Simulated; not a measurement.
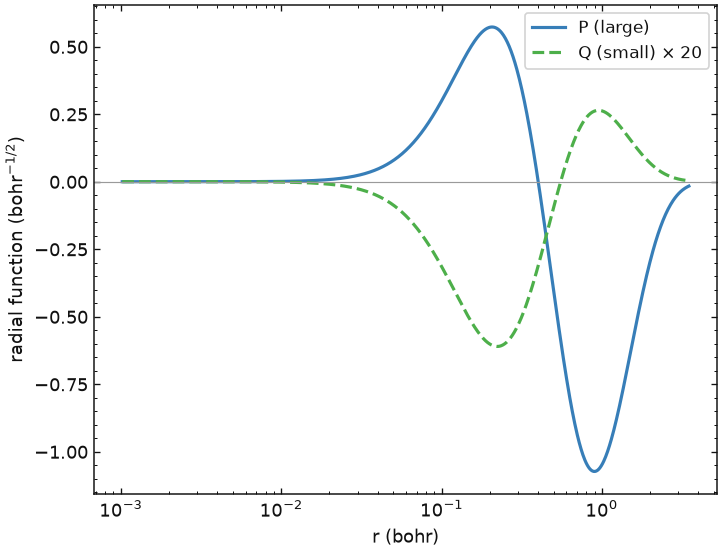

System: the In⁶⁺ ion, configuration [Kr] 4d7 (4d3/2: 3, 4d5/2: 4). The calculation used the in-house radial solver at this level: Dirac Kohn-Sham, BLYP, spin-unpolarised, spherical densities, finite nucleus.

The plot shows the large and small radial components of the 4d5/2 spinor.

Read the plot.

Answer. The spinor has κ = −3: the large component has l = 2 and 1 radial node (r = 0.401 bohr), the small one has l = 3. The small component carries 0.034 % of the norm; ⟨r⟩ = 1.05 bohr and the eigenvalue is −102.2 eV.

Cost: the run behind this took 0.1 s of wall time on one thread (processor not recorded).
